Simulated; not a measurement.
# Screening in Ga2Se3 (Cc)

Aim: the electronic dielectric constant of Ga2Se3 (Cc) by perturbation theory, a sum over states and the RPA step of G0W0.

Calculated with an electronic-structure code; linear response on LDA, plane waves, PAW.

### Step 1. The starting structure

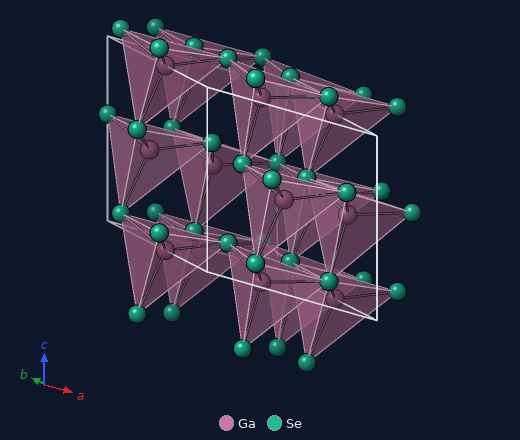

The starting structure, seen slightly off an axis (gallium pink, selenium teal). This picture shows the conventional cell, with its axes. Some periodic images of atoms are drawn too.

Coordinates:

```cif
data_structure
_symmetry_space_group_name_H-M 'Cc'
_symmetry_Int_Tables_number 9
_cell_length_a 6.6600
_cell_length_b 11.6500
_cell_length_c 6.6600
_cell_angle_alpha 90.000
_cell_angle_beta 108.120
_cell_angle_gamma 90.000
_cell_volume 491.12
loop_
_atom_site_label
_atom_site_type_symbol
_atom_site_symmetry_multiplicity
_atom_site_Wyckoff_symbol
_atom_site_fract_x
_atom_site_fract_y
_atom_site_fract_z
_atom_site_occupancy
Ga1 Ga 4 a 0.96990 0.75680 0.99670 1
Ga2 Ga 4 a 0.50000 0.92020 0.00000 1
Se1 Se 4 a 0.35890 0.74280 0.10730 1
Se2 Se 4 a 0.83220 0.58180 0.11160 1
Se3 Se 4 a 0.86880 0.92070 0.13680 1
```

The cell and positions come from the Crystallography Open Database and are kept as given unless a step says otherwise.

### Step 2. Response to a homogeneous field

The response to a uniform field gives ε∞, a yardstick for the screening that GW builds on its mesh.

This step: dielectric response by perturbation theory, LDA, plane waves, PAW; PAW set soft_1.

Input file input.yaml:

```yaml
crystal:
  lattice:
    - [3.33, -5.825, 0.0]
    - [3.33, 5.825, 0.0]
    - [-2.0713146338, 0.0, 6.3297121331]
  atoms:
    - { symbol: Ga, position: [0.2131, 0.7267, 0.9967] }
    - { symbol: Ga, position: [0.7267, 0.2131, 0.4967] }
    - { symbol: Ga, position: [0.5798, 0.4202, 0.0] }
    - { symbol: Ga, position: [0.4202, 0.5798, 0.5] }
    - { symbol: Se, position: [0.6161, 0.1017, 0.1073] }
    - { symbol: Se, position: [0.1017, 0.6161, 0.6073] }
    - { symbol: Se, position: [0.2504, 0.414, 0.1116] }
    - { symbol: Se, position: [0.414, 0.2504, 0.6116] }
    - { symbol: Se, position: [0.9481, 0.7895, 0.1368] }
    - { symbol: Se, position: [0.7895, 0.9481, 0.6368] }
kpoints:
  mp_grid: { grid: [4, 4, 4] }
hamiltonian:
  xc: lda
  pseudopotentials: { kind: paw, paw: { folder: soft_1 }, xc_functional: pbe }
scf:
  occupations: { method: fixed }
dielectric: {}
```

Started as:

```bash
dft run input.yaml --threads 3 --pin off --max-ram 92160MiB --backend cuda --events-out ev --progress --plain --runs-dir out --devices 1 --max-vram 13GiB
```

Numbers of over 12 decimals in the logs are rounded to 6 here.

What it wrote:

```text
GPUs: using 1 of 1 available (devices: 1).
Engine: dft, x86_64-unknown-linux-gnu
Pseudopotentials: kind: paw
Pseudopotential: Ga, paw, valence charge 13, recommended cutoff 420 eV (normal), soft_1/Ga.paw
Pseudopotential: Se, paw, valence charge 16, recommended cutoff 420 eV (normal), soft_1/Se.paw
Functional definition: SPW92
  exchange = slater_x
  correlation = pw_c
device memory: the entry about to start is reckoned to put 5.0 GiB on a device that reports 53.8 GiB free (of which the cap on the GPU budget leaves the run 13.0 GiB)
GPU FFT provider: cuFFT
GPU libraries: cuBLAS 13.8.2, cuFFT 12.4.0, cuSOLVER 12.3.4
Crystal: 10 atoms, lattice volume = 245.558 Å³
Basis set: ecut = 420 eV, 4803 PW (Γ), exchange–correlation on 90×90×96 points (8 copies of the dense FFT grid, shifted against one another)
Bands: 89, of which v1, the nominal top of the filled ones, is band 74 counted from 1 (73 counted from 0)
Symmetry: 2 space group operations
k-points: 36 of 64 (irreducible under 1 space group operation, time reversal used)
Non-local potential: Ga, projectors of the file, l = 0: 2, l = 1: 2, l = 2: 3, l = 3: 1
Non-local potential: Se, projectors of the file, l = 0: 2, l = 1: 2, l = 2: 3, l = 3: 1
PAW form: soft (Blöchl's): semilocal exchange-correlation on the pseudo side does not see the compensation charge
PAW frozen core: Ga, regenerated for the run's functional, and the local potential with it (the file was generated under x = pbe(κ = 0.804, μ = 0.219515), c = pbe(β = 0.066725))
PAW frozen core: Se, regenerated for the run's functional, and the local potential with it (the file was generated under x = pbe(κ = 0.804, μ = 0.219515), c = pbe(β = 0.066725))
PAW one-centre angular grid: Ga, 590 points (default); XC on 64 Gauss nodes
PAW one-centre angular grid: Se, 590 points (default); XC on 64 Gauss nodes
Initial density: superposition of atomic densities (chi_scale 0.1, normalization cell, long waves kept (reshape's long-wave potential 0.06 eV rms))
Initial wavefunctions: pseudopotential atomic-orbital guess
GPU buffer pool allocated for 97200 grid points (all kernels)
GPU transforms: local potential and band sums: pruned to the plane-wave sphere, on 45×45×45
Functional: x = slater, c = lda
SCF iter   1: F=—  HF=-47135.290467 eV  |F-HF|=—  |Δ(HF+E_count)|=         —  Δρ=5.36e-2  dr2=6.36e0  ethr=3.10e-3  ⟨swp⟩=4.8  Hψ=9838  notcnv=0  defer=460
preconditioner: auto → Resta (q_TF=auto, 2.508 Å⁻¹)  ε∞=3.1  [insulator: Δε(μ)=0.953 eV  Ē_g=15.209 eV  n_scr=64 (ndim 8)  ℏωp=22.2 eV  f_vac=0.016  ε∞_Penn≈3.1]
SCF iter   2: F=—  HF=-47133.458974 eV  |F-HF|=—  |Δ(HF+E_count)|=    1.83e0  Δρ=2.20e-2  dr2=8.76e-1  ethr=3.10e-3  ⟨swp⟩=2.0  Hψ=5475  notcnv=0  defer=390
SCF iter   3: F=—  HF=-47133.014706 eV  |F-HF|=—  |Δ(HF+E_count)|=   4.44e-1  Δρ=9.66e-3  dr2=1.79e-1  ethr=5.92e-4  ⟨swp⟩=2.0  Hψ=4543  notcnv=0  defer=428
SCF iter   4: F=—  HF=-47132.926142 eV  |F-HF|=—  |Δ(HF+E_count)|=   8.86e-2  Δρ=2.05e-3  dr2=1.19e-2  ethr=1.21e-4  ⟨swp⟩=2.3  Hψ=4525  notcnv=0  defer=466
SCF iter   5: F=—  HF=-47132.929729 eV  |F-HF|=—  |Δ(HF+E_count)|=   3.59e-3  Δρ=6.34e-4  dr2=1.31e-3  ethr=8.07e-6  ⟨swp⟩=2.0  Hψ=4503  notcnv=0  defer=468
SCF iter   6: F=—  HF=-47132.929142 eV  |F-HF|=—  |Δ(HF+E_count)|=   5.86e-4  Δρ=1.58e-4  dr2=9.96e-5  ethr=8.87e-7  ⟨swp⟩=2.0  Hψ=5583  notcnv=0  defer=468
SCF iter   7: F=—  HF=-47132.929086 eV  |F-HF|=—  |Δ(HF+E_count)|=   5.65e-5  Δρ=6.72e-5  dr2=9.82e-6  ethr=6.73e-8  ⟨swp⟩=2.0  Hψ=5511  notcnv=0  defer=357
SCF iter   8: F=—  HF=-47132.929504 eV  |F-HF|=—  |Δ(HF+E_count)|=   4.18e-4  Δρ=2.17e-5  dr2=1.79e-6  ethr=6.63e-9  ⟨swp⟩=2.0  Hψ=5868  notcnv=0  defer=357
SCF iter   9: F=—  HF=-47132.929503 eV  |F-HF|=—  |Δ(HF+E_count)|=   2.98e-7  Δρ=6.98e-6  dr2=1.16e-7  ethr=1.21e-9  ⟨swp⟩=2.0  Hψ=4791  notcnv=0  defer=357
SCF iter  10: F=—  HF=-47132.929503 eV  |F-HF|=—  |Δ(HF+E_count)|=   5.00e-8  Δρ=2.49e-6  dr2=1.36e-8  ethr=7.81e-11  ⟨swp⟩=2.0  Hψ=5511  notcnv=0  defer=357
SCF iter  11: F=—  HF=-47132.929503 eV  |F-HF|=—  |Δ(HF+E_count)|=   6.56e-9  Δρ=1.46e-6  dr2=4.67e-9  ethr=9.18e-12  ⟨swp⟩=2.0  Hψ=4791  notcnv=0  defer=357
SCF iter  12: F=—  HF=-47132.929503 eV  |F-HF|=—  |Δ(HF+E_count)|=   1.56e-9  Δρ=3.34e-7  dr2=3.68e-10  ethr=3.16e-12  ⟨swp⟩=2.0  Hψ=4791  notcnv=0  defer=357
SCF iter  13: F=—  HF=-47132.929503 eV  |F-HF|=—  |Δ(HF+E_count)|=  1.09e-10  Δρ=1.55e-7  dr2=6.48e-11  ethr=1.00e-12  ⟨swp⟩=10.3  Hψ=14781  notcnv=0
SCF iter  14: F=-47132.929503 eV  HF=-47132.929503 eV  |F-HF|=2.18e-11  |Δ(HF+E_count)|=  3.64e-11  Δρ=7.03e-8  dr2=1.10e-11  ethr=1.00e-12  ⟨swp⟩=3.0  Hψ=7272  notcnv=0
SCF 1 converged in 14 iterations: F = -47132.929503 eV  dr2 = 1.10e-11
  greatest PAW one-centre occupation: 1.000 electrons in one spin orbital (limit 2), on the Se atom at site 9 (counted from 0), in its partial waves of l = 2
the response reads at least the filled bands of the reference SCF and the lowest empty band at each k-point, and that SCF's band table does not vouch for those bands. The notice of the band table in this run's record says why
device memory: the entry about to start is reckoned to put 1.4 GiB on a device that reports 57.3 GiB free (of which the cap on the GPU budget leaves the run 12.8 GiB)
NSCF: frozen V_eff on 1 k-points
device memory: the entry about to start is reckoned to put 1.4 GiB on a device that reports 57.3 GiB free (of which the cap on the GPU budget leaves the run 12.8 GiB)
NSCF: frozen V_eff on 1 k-points
device memory: the entry about to start is reckoned to put 1.4 GiB on a device that reports 57.3 GiB free (of which the cap on the GPU budget leaves the run 12.8 GiB)
NSCF: frozen V_eff on 1 k-points
device memory: the entry about to start is reckoned to put 0.1 GiB (of the 0.4 GiB reckoned in all, the device holds 0.3 GiB already) on a device that reports 57.3 GiB free (of which the cap on the GPU budget leaves the run 12.8 GiB)
device memory: the entry about to start is reckoned to put 4.0 GiB (of the 4.3 GiB reckoned in all, the device holds 0.3 GiB already) on a device that reports 57.2 GiB free (of which the cap on the GPU budget leaves the run 12.8 GiB)
DFPT response loops at Γ: preconditioner auto → Resta (q_TF=auto, 2.508 Å⁻¹)  ε∞=7.8 (no band partly filled); β = 1.00, the filter's whole step (`scf.mixing.beta` (0.50) is not read by the response loops at its default; to damp them type it under 1.00, their step now; it binds the ground state too); Broyden in place of MSR1
── the response to a field inside a basis, on 10×10×10 k-points: an SCF that follows is theirs, and a resumed run solves both again ──
device memory: the entry about to start is reckoned to put 3.3 GiB on a device that reports 58.8 GiB free (of which the cap on the GPU budget leaves the run 12.7 GiB)
GPU FFT provider: cuFFT
GPU libraries: cuBLAS 13.8.2, cuFFT 12.4.0, cuSOLVER 12.3.4
Bands: 75, of which v1, the nominal top of the filled ones, is band 74 counted from 1 (73 counted from 0)
k-points: 275 of 1000 (time reversal used)
Initial density: handed on by an earlier stage of this run
Initial wavefunctions: pseudopotential atomic-orbital guess (no wavefunctions were taken with the density)
GPU buffer pool allocated for 97200 grid points (all kernels)
GPU transforms: band sums: pruned to the plane-wave sphere, on 45×45×45
Eigensolver: Dense (275 Hₖ)
SCF iter   1: F=—  HF=-47132.801883 eV  |F-HF|=—  |Δ(HF+E_count)|=         —  Δρ=3.56e-4  dr2=9.89e-5  ethr=1.00e-1
preconditioner: auto → Resta (q_TF=auto, 2.508 Å⁻¹)  ε∞=4.5  [insulator: Δε(μ)=1.179 eV  Ē_g=11.879 eV  n_scr=64 (ndim 8)  ℏωp=22.2 eV  f_vac=0.064  ε∞_Penn≈4.5]
SCF iter   2: F=—  HF=-47132.801855 eV  |F-HF|=—  |Δ(HF+E_count)|=   2.79e-5  Δρ=1.92e-4  dr2=3.70e-5  ethr=6.68e-8
SCF iter   3: F=—  HF=-47132.801861 eV  |F-HF|=—  |Δ(HF+E_count)|=   5.80e-6  Δρ=9.75e-5  dr2=1.10e-5  ethr=2.50e-8
SCF iter   4: F=—  HF=-47132.801863 eV  |F-HF|=—  |Δ(HF+E_count)|=   1.99e-6  Δρ=1.01e-5  dr2=3.14e-7  ethr=7.46e-9
SCF iter   5: F=-47132.801863 eV  HF=-47132.801863 eV  |F-HF|=4.09e-8  |Δ(HF+E_count)|=   9.30e-8  Δρ=3.20e-6  dr2=4.21e-8  ethr=2.12e-10
SCF 1 converged in 5 iterations: F = -47132.801863 eV  dr2 = 4.21e-8
device memory: the entry about to start is reckoned to put 0.1 GiB (of the 2.8 GiB reckoned in all, the device holds 2.7 GiB already) on a device that reports 52.4 GiB free (of which the cap on the GPU budget leaves the run 10.5 GiB)
DFPT response loops at Γ: preconditioner auto → Resta (q_TF=auto, 2.508 Å⁻¹)  ε∞=7.1 (no band partly filled); β = 1.00, the filter's whole step (`scf.mixing.beta` (0.50) is not read by the response loops at its default; to damp them type it under 1.00, their step now; it binds the ground state too); Broyden in place of MSR1
WARN: field response: inside a basis, on 10×10×10 points, no mesh in reach settles it: take ε∞, Z* and everything formed from them with what they may err, as stated (eps_inf_uncertainty, zstar_uncertainty_e), and compare with field_mesh: kpoints on a denser kpoints.mp_grid
SCF converged after 14 iterations
Free energy (F): -47132.929503 eV
Harris-Foulkes:  -47132.929503 eV  (|F-HF|=2.18e-11)
Internal energy: -47132.929503 eV  (E = F + TS)
E sigma→0 (E₀):  -47132.929503 eV
Fermi energy:    6.506631 eV
--- Per-component energies (eV) ---
  E_band       = -2749.663296
  E_kinetic    = 1113.720897
  E_local      = -23001.661108  (includes V_loc(G=0)·N_el)
  E_nonlocal   = -2465.461537
  E_hartree    = 12591.250962
  E_xc         = -758.739956
  E_vxc        = -766.409744  (∫ρ·V_xc dr)
  E_paw        = -19940.418652  (= ΣΔE_a)
  E_vpaw       = -2812.350613  (= ΣTr[D̂ρ^β])
  E_aug_tail   = -0.003135  (compensation charges beyond the density's cutoff)
  E_ewald      = -14691.835058
  E_core_change = 20.218085  (= ΣΔE_core)
  E_smearing   = -0.000000  (= −TS)
  E_closure    = 0.000000  (closes the sum)
  Σ components = -47132.929503   (vs F -47132.929503, Δ=0.00e0)
--- Band table (eV; the first three rows and the last of 36) ---
  k-point 0: bands = [... 70 lower, 5.5220, 5.9975, 6.3192, 6.5066, 7.4963, 8.1118, 8.9079, 9.3700, ... 11 higher]
  k-point 1: bands = [... 70 lower, 5.4900, 5.6575, 6.0953, 6.2434, 8.2809, 8.3312, 9.0861, 9.3819, ... 11 higher]
  k-point 2: bands = [... 70 lower, 5.5654, 5.5654, 6.0936, 6.0936, 8.5299, 8.5299, 9.1756, 9.1756, ... 11 higher]
  k-point 35: bands = [... 70 lower, 4.7538, 4.7538, 5.6496, 5.6496, 9.0527, 9.0527, 9.2351, 9.2351, ... 11 higher]
--- Dielectric response (ions clamped): 3 representative field directions + reference, inside a basis on a mesh of 1000 k-points (Σ response iterations 18) ---
  ε∞ (high-frequency dielectric tensor):
        8.333960     0.000000    -0.198394
        0.000000     8.314999     0.000000
       -0.198394     0.000000     8.880842
  Born effective charges Z* (e; rows j = field, columns β = displacement):
    site 0:
         2.57007   -0.57872    0.09235
         0.57417    2.61707    0.40894
         0.20845   -0.39379    2.70752
    site 1:
         2.57007    0.57872    0.09235
        -0.57417    2.61707   -0.40894
         0.20845    0.39379    2.70752
    site 2:
         2.72382    0.54632   -0.13723
        -0.71468    2.52504   -0.02448
        -0.30388   -0.01921    2.64725
    site 3:
         2.72382   -0.54632   -0.13723
         0.71468    2.52504    0.02448
        -0.30388    0.01921    2.64725
    site 4:
        -2.13079   -0.57762   -0.26572
        -0.42387   -1.28829    0.51270
        -0.28122    0.55748   -1.95421
    site 5:
        -2.13079    0.57762   -0.26572
         0.42387   -1.28829   -0.51270
        -0.28122   -0.55748   -1.95421
    site 6:
        -1.01592    0.13343    0.39480
         0.02057   -2.27398   -0.11259
         0.48351    0.16020   -2.20689
    site 7:
        -1.01592   -0.13343    0.39480
        -0.02057   -2.27398    0.11259
         0.48351   -0.16020   -2.20689
    site 8:
        -2.14717    0.41580   -0.08420
         0.43615   -1.57984   -0.01989
        -0.10687    0.13012   -1.19367
    site 9:
        -2.14717   -0.41580   -0.08420
        -0.43615   -1.57984    0.01989
        -0.10687   -0.13012   -1.19367
  Z* charge neutrality: 2.321e-2 e pre-enforcement
  solved inside a basis spanned on kpoints, on 10×10×10 k-points, which do not settle them: ε∞ is read to err by 1.3e-1, Z* by 1.0e-1 e (field_mesh: kpoints solves on kpoints); Z* is corrected for what the basis lacks
```

Elapsed: 2.8 min, on 1 × NVIDIA H100 80GB HBM3 (shared by 6 runs) with 3 threads of AMD EPYC 7R13 (Zen 3), shared host; peak memory 19 GiB; 6.6 min of CPU time.

The column dr2 measures how far the density is from self-consistency, as an energy; F and HF (Harris–Foulkes) agree once it is small.

Numbers from this step:

* stated error of ε∞: 0.13

One over ε∞ averages 0.12, well under the quarter of exact exchange in PBE0, which by this rule of thumb may open the gap too far.

High-frequency dielectric tensor:

```
 8.33  0.00 -0.20
 0.00  8.31  0.00
-0.20  0.00  8.88
```

Born effective charge (e), principal values of the symmetric part by kind of site:

| atom | atoms with these values | low | middle | high | mean |
| --- | --- | --- | --- | --- | --- |
| Ga1 | 2 | 2.47 | 2.62 | 2.80 | 2.63 |
| Ga3 | 2 | 2.41 | 2.57 | 2.92 | 2.63 |
| Se5 | 2 | -2.37 | -2.25 | -0.75 | -1.79 |
| Se7 | 2 | -2.35 | -2.28 | -0.87 | -1.83 |
| Se9 | 2 | -2.39 | -1.35 | -1.18 | -1.64 |

In full for Ga1:

```
 2.57 -0.58  0.09
 0.57  2.62  0.41
 0.21 -0.39  2.71
```

### Step 3. Independent-particle spectrum

The independent-particle spectrum shows where the oscillator strength lies, before excitons and local fields.

This step: independent-particle optics on LDA, plane waves, PAW; PAW set soft_1.

input.yaml, as its differences from that of step 2:

```diff
@@ -23,2 +23,4 @@
   occupations: { method: fixed }
-dielectric: {}
+  n_extra_bands: 168
+output:
+  optics: { e_range: [0, 25], de: 0.1, sigma: 0.2 }
```

What it wrote:

```text
[...]
GPUs: using 1 of 1 available (devices: 1).
[...]
GPU FFT provider: cuFFT
GPU libraries: cuBLAS 13.8.2, cuFFT 12.4.0, cuSOLVER 12.3.4
Crystal: 10 atoms, lattice volume = 245.558 Å³
Basis set: ecut = 420 eV, 4803 PW (Γ)
Bands: 242, of which v1, the nominal top of the filled ones, is band 74 counted from 1 (73 counted from 0)
Symmetry: 2 space group operations
[...]
k-points: 24 of 64 (time reversal used)
[...]
GPU buffer pool allocated for 91125 grid points (all kernels)
[...]
SCF iter   1: F=—  HF=-47135.287680 eV  |F-HF|=—  |Δ(HF+E_count)|=         —  Δρ=5.35e-2  dr2=6.35e0  ethr=3.10e-3  ⟨swp⟩=4.3  Hψ=19279  notcnv=0  defer=3926
[...]
SCF iter  13: F=-47132.929497 eV  HF=-47132.929497 eV  |F-HF|=1.46e-11  |Δ(HF+E_count)|=  7.28e-12  Δρ=3.88e-8  dr2=2.99e-12  ethr=1.00e-12  ⟨swp⟩=12.5  Hψ=46988  notcnv=0
SCF 1 converged in 13 iterations: F = -47132.929497 eV  dr2 = 2.99e-12
[...]
Optics k sum: 0 of 24 k-points
Optics k sum: 2 of 24 k-points
[...]
Optics k sum: 24 of 24 k-points
[...]
SCF converged after 13 iterations
Free energy (F): -47132.929497 eV
[...]
Internal energy: -47132.929497 eV  (E = F + TS)
E sigma→0 (E₀):  -47132.929497 eV
Fermi energy:    6.506630 eV
[...]
--- Band table (eV; the first three rows and the last of 24) ---
  k-point 0: bands = [... 70 lower, 5.5220, 5.9975, 6.3192, 6.5066, 7.4963, 8.1118, 8.9079, 9.3700, ... 164 higher]
  k-point 1: bands = [... 70 lower, 5.4900, 5.6575, 6.0953, 6.2434, 8.2809, 8.3312, 9.0861, 9.3819, ... 164 higher]
  k-point 2: bands = [... 70 lower, 5.5654, 5.5654, 6.0936, 6.0936, 8.5299, 8.5299, 9.1756, 9.1756, ... 164 higher]
  k-point 23: bands = [... 70 lower, 4.7538, 4.7538, 5.6496, 5.6496, 9.0527, 9.0527, 9.2351, 9.2351, ... 164 higher]
```

Elapsed: 3.9 min, on 1 × NVIDIA H100 80GB HBM3 (shared by 6 runs) with 3 threads; peak memory 4.3 GiB; 8.4 min of CPU time.

This step gave:

```
ε∞ without local fields (xx, yy, zz)                                   : 9.413, 9.434, 9.833
electrons in the f-sum (xx, yy, zz)                                    : 61.25, 61.20, 61.20
bands in the explicit sum (the static value is completed to all bands) : 242
```

The sum gives ε∞ = 9.41, 9.43 and 9.83 without local fields.

Independent particles, no local fields, Gaussian width 0.2 eV. The ε₂ by photon energy; read off at these points:

| photon energy (eV) | xx | yy | zz |
| --- | --- | --- | --- |
| 0.0 | 0 | 0 | 0 |
| 2.0 | 2.53 | 3.13 | 5.18 |
| 4.0 | 11.5 | 11.0 | 9.50 |
| 4.9 | 12.4 | 12.0 | 12.1 |
| 5.0 | 12.4 | 12.9 | 12.2 |
| 5.2 | 12.2 | 13.9 | 11.9 |
| 6.0 | 9.35 | 9.47 | 8.70 |
| 8.0 | 4.19 | 4.24 | 4.44 |
| 10.0 | 2.33 | 2.39 | 2.20 |
| 12.0 | 0.989 | 1.00 | 1.11 |
| 14.0 | 0.561 | 0.579 | 0.590 |
| 16.0 | 0.414 | 0.403 | 0.431 |
| 18.0 | 0.307 | 0.309 | 0.308 |
| 20.0 | 0.278 | 0.287 | 0.307 |
| 22.0 | 0.195 | 0.200 | 0.191 |
| 24.0 | 0.141 | 0.141 | 0.140 |

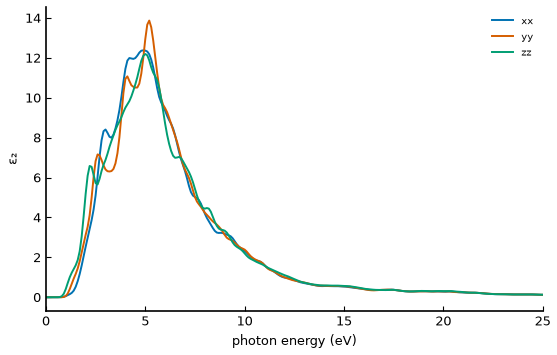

ε₂ against photon energy.

(Continued in part 2 of 2.)

[Paths, hosts, dates, memory and timing lines, banners, echoed tables and standing remarks are left out of the program output.]

[Logs are printed without paths, hosts, clocks, repeated set-up lines and the standing remarks that a program may print on its own settings, such as how far it seeks lower states.]

[Runs of the session that timed out or met a known fault of the program may be left out.]

[Cells called generated may have been cut or substituted from an entry of the Crystallography Open Database or the Materials Project.]

[Hosts, paths, dates, database ids (printed as entryN), source tags and the programs' standing remarks are cut or masked in the printed files.]
